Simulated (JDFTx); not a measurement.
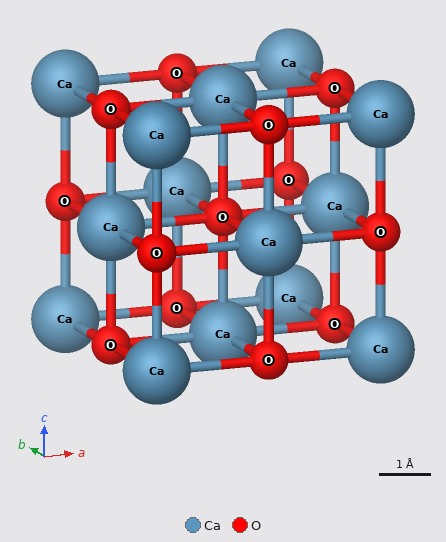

**Figure 1.** The input geometry (ball-and-stick view of the cell 4 times as large as that of the calculation, set on its symmetry axes, seen slightly off an axis). An atom can appear more than once, as a periodic image.

# Run report: CaO, band-structure run

The run: band-structure run of CaO (2 atoms in the cell). Method and program: Kohn-Sham DFT of a periodic cell, LDA, SG15-PBE-1.2, no spin polarisation (JDFTx 1.7.0 (patched build)).

The structure derives from a Materials Project entry.

The input:
```
lattice \
    0.0000000000     4.5420619907     4.5420619907 \
    4.5420619907     0.0000000000     4.5420619907 \
    4.5420619907     4.5420619907     0.0000000000
coords-type Lattice
ion Ca     0.0000000000     0.0000000000     0.0000000000 1
ion O      0.5000000000     0.5000000000     0.5000000000 1

ion-species pseudo/Ca.upf
ion-species pseudo/O.upf
elec-cutoff 50 400
elec-ex-corr lda-PW
elec-smearing Fermi 0.0018374661
elec-n-bands 14
electronic-minimize nIterations 30 energyDiffThreshold 1e-06
davidson-band-ratio 1.3
forces-output-coords Cartesian
include path.kpoints
symmetries none
fix-electron-density run.$VAR

dump-name bands.$VAR
dump End Ecomponents EigStats BandEigs Kpoints Forces
```

File path.kpoints:
```
kpoint +0.0000000000 +0.0000000000 +0.0000000000 0.020000000000
kpoint +0.0714285714 +0.0000000000 +0.0714285714 0.020000000000
kpoint +0.1428571429 +0.0000000000 +0.1428571429 0.020000000000
kpoint +0.2142857143 +0.0000000000 +0.2142857143 0.020000000000
kpoint +0.2857142857 +0.0000000000 +0.2857142857 0.020000000000
kpoint +0.3571428571 +0.0000000000 +0.3571428571 0.020000000000
kpoint +0.4285714286 +0.0000000000 +0.4285714286 0.020000000000
kpoint +0.5000000000 +0.0000000000 +0.5000000000 0.020000000000
kpoint +0.5000000000 +0.0833333333 +0.5833333333 0.020000000000
kpoint +0.5000000000 +0.1666666667 +0.6666666667 0.020000000000
kpoint +0.5000000000 +0.2500000000 +0.7500000000 0.020000000000
kpoint +0.4375000000 +0.3125000000 +0.7500000000 0.020000000000
kpoint +0.3750000000 +0.3750000000 +0.7500000000 0.020000000000
kpoint +0.3281250000 +0.3281250000 +0.6562500000 0.020000000000
kpoint +0.2812500000 +0.2812500000 +0.5625000000 0.020000000000
kpoint +0.2343750000 +0.2343750000 +0.4687500000 0.020000000000
kpoint +0.1875000000 +0.1875000000 +0.3750000000 0.020000000000
kpoint +0.1406250000 +0.1406250000 +0.2812500000 0.020000000000
kpoint +0.0937500000 +0.0937500000 +0.1875000000 0.020000000000
kpoint +0.0468750000 +0.0468750000 +0.0937500000 0.020000000000
kpoint +0.0000000000 +0.0000000000 +0.0000000000 0.020000000000
kpoint +0.0833333333 +0.0833333333 +0.0833333333 0.020000000000
kpoint +0.1666666667 +0.1666666667 +0.1666666667 0.020000000000
kpoint +0.2500000000 +0.2500000000 +0.2500000000 0.020000000000
kpoint +0.3333333333 +0.3333333333 +0.3333333333 0.020000000000
kpoint +0.4166666667 +0.4166666667 +0.4166666667 0.020000000000
kpoint +0.5000000000 +0.5000000000 +0.5000000000 0.020000000000
kpoint +0.5250000000 +0.4500000000 +0.5250000000 0.020000000000
kpoint +0.5500000000 +0.4000000000 +0.5500000000 0.020000000000
kpoint +0.5750000000 +0.3500000000 +0.5750000000 0.020000000000
kpoint +0.6000000000 +0.3000000000 +0.6000000000 0.020000000000
kpoint +0.6250000000 +0.2500000000 +0.6250000000 0.020000000000
kpoint +0.5625000000 +0.2500000000 +0.6875000000 0.020000000000
kpoint +0.5000000000 +0.2500000000 +0.7500000000 0.020000000000
kpoint +0.5000000000 +0.2916666667 +0.7083333333 0.020000000000
kpoint +0.5000000000 +0.3333333333 +0.6666666667 0.020000000000
kpoint +0.5000000000 +0.3750000000 +0.6250000000 0.020000000000
kpoint +0.5000000000 +0.4166666667 +0.5833333333 0.020000000000
kpoint +0.5000000000 +0.4583333333 +0.5416666667 0.020000000000
kpoint +0.5000000000 +0.5000000000 +0.5000000000 0.020000000000
kpoint +0.4791666667 +0.4791666667 +0.5416666667 0.020000000000
kpoint +0.4583333333 +0.4583333333 +0.5833333333 0.020000000000
kpoint +0.4375000000 +0.4375000000 +0.6250000000 0.020000000000
kpoint +0.4166666667 +0.4166666667 +0.6666666667 0.020000000000
kpoint +0.3958333333 +0.3958333333 +0.7083333333 0.020000000000
kpoint +0.3750000000 +0.3750000000 +0.7500000000 0.020000000000
kpoint +0.6250000000 +0.2500000000 +0.6250000000 0.020000000000
kpoint +0.5833333333 +0.1666666667 +0.5833333333 0.020000000000
kpoint +0.5416666667 +0.0833333333 +0.5416666667 0.020000000000
kpoint +0.5000000000 +0.0000000000 +0.5000000000 0.020000000000
```

Command:
```bash
jdftx -c 1 -i bands.in -o bands.out
```

Output:
```
*************** JDFTx 1.7.0 (patched build) ***************

Input parsed successfully to the following command list (including defaults):
[... the input with its defaults ...]

---------- Initializing the Grid ----------
R =
[            0      4.54206      4.54206  ]
[      4.54206            0      4.54206  ]
[      4.54206      4.54206            0  ]
unit cell volume = 187.408
G =
[  -0.691667   0.691667   0.691667  ]
[   0.691667  -0.691667   0.691667  ]
[   0.691667   0.691667  -0.691667  ]
Minimum fftbox size, Smin = [  60  60  60  ]
Chosen fftbox size, S = [  60  60  60  ]

---------- Initializing tighter grid for wavefunction operations ----------
R =
[            0      4.54206      4.54206  ]
[      4.54206            0      4.54206  ]
[      4.54206      4.54206            0  ]
unit cell volume = 187.408
G =
[  -0.691667   0.691667   0.691667  ]
[   0.691667  -0.691667   0.691667  ]
[   0.691667   0.691667  -0.691667  ]
Minimum fftbox size, Smin = [  44  44  44  ]
Chosen fftbox size, S = [  48  48  48  ]

---------- Exchange Correlation functional ----------
Initalized Slater LDA exchange.
Initalized Perdew-Wang LDA correlation.

---------- Setting up pseudopotentials ----------
Width of ionic core gaussian charges (only for fluid interactions / plotting) set to 0

Reading pseudopotential file 'pseudo/Ca.upf':
  'Ca' pseudopotential, 'PBE' functional
  WARNING: this pseudopotential is for another kind of functional than that of the calculation, 'lda-PW'.
  Generated using ONCVPSP code by D. R. Hamann
  10 valence electrons, 0 orbitals, 6 projectors, 602 radial grid points, with lMax = 2
  Core radius for overlap checks: 2.06 bohrs.

Reading pseudopotential file 'pseudo/O.upf':
  'O' pseudopotential, 'PBE' functional
  WARNING: this pseudopotential is for another kind of functional than that of the calculation, 'lda-PW'.
  Generated using ONCVPSP code by D. R. Hamann
  6 valence electrons, 0 orbitals, 4 projectors, 602 radial grid points, with lMax = 1
  Core radius for overlap checks: 1.29 bohrs.

Initialized 2 species with 2 total atoms.

Folded 50 k-points by 1x1x1 to 50 k-points.

---------- Setting up k-points, bands, fillings ----------
No reducable k-points.
Computing the number of bands and number of electrons
Calculating initial fillings.
nElectrons:  16.000000   nBands: 14   nStates: 50

----- Setting up reduced wavefunction bases (one per k-point) -----
average nbasis = 3168.860 , ideal nbasis = 3164.741

---------- Setting up ewald sum ----------
Optimum gaussian width for ewald sums = 2.062926 bohr.
Real space sum over 1331 unit cells with max indices [  5  5  5  ]
Reciprocal space sum over 2197 terms with max indices [  6  6  6  ]

---------- Allocating electronic variables ----------
Reading n from file 'run.n' ... done
Initializing wave functions:  (No orbitals for LCAO)  bandwidth-limited random numbers

----------- Band structure minimization -------------
Minimization will be done independently for each quantum number.

---- Minimization of quantum number:     0  [ +0.0000000 +0.0000000 +0.0000000 ]  0.040000000 ----
BandDavidson: Iter:   0  Eband: +0.284152274134343
BandDavidson: Iter:   1  Eband: +0.114655389970504  dEband: -1.694969e-01
BandDavidson: Iter:   2  Eband: +0.070762020091671  dEband: -4.389337e-02
BandDavidson: Iter:   3  Eband: +0.059032546543792  dEband: -1.172947e-02
[... 796 lines of inner loops ...]
BandDavidson: Iter:  10  Eband: +0.067076011472049  dEband: -2.067502e-06
BandDavidson: Iter:  11  Eband: +0.067075452413387  dEband: -5.590587e-07
BandDavidson: Converged (dEband<1.000000e-06)
	FillingsUpdate:  mu: +0.352866278  nElectrons: 16.000000

Dumping 'bands.eigStats' ...
	eMin: -1.097704 at state 20 ( [ +0.000000 +0.000000 +0.000000 ] spin 0 )
	HOMO: +0.274904 at state 0 ( [ +0.000000 +0.000000 +0.000000 ] spin 0 )
	mu  : +0.352866
	LUMO: +0.402443 at state 49 ( [ +0.500000 +0.000000 +0.500000 ] spin 0 )
	eMax: +0.773607 at state 33 ( [ +0.500000 +0.250000 -0.250000 ] spin 0 )
	HOMO-LUMO gap: +0.127539
	Optical gap  : +0.141568 at state 49 ( [ +0.500000 +0.000000 +0.500000 ] spin 0 )
Done!
```

Summary:

```tsv
quantity	value
outcome	converged
space group (tolerance 0.01 Å)	Fm-3m (225)
electrons treated	16
gap on the band path	3.47 eV
hardware	1 thread of Arm Neoverse V1, 24 GiB of memory available, shared host
wall time	54 s
peak memory	0.08 GiB
```

Remarks:

Notes on the run: WARNING: this pseudopotential is for another kind of functional than that of the calculation, 'lda-PW'. Points of doubt noted for this run: coarse mesh.
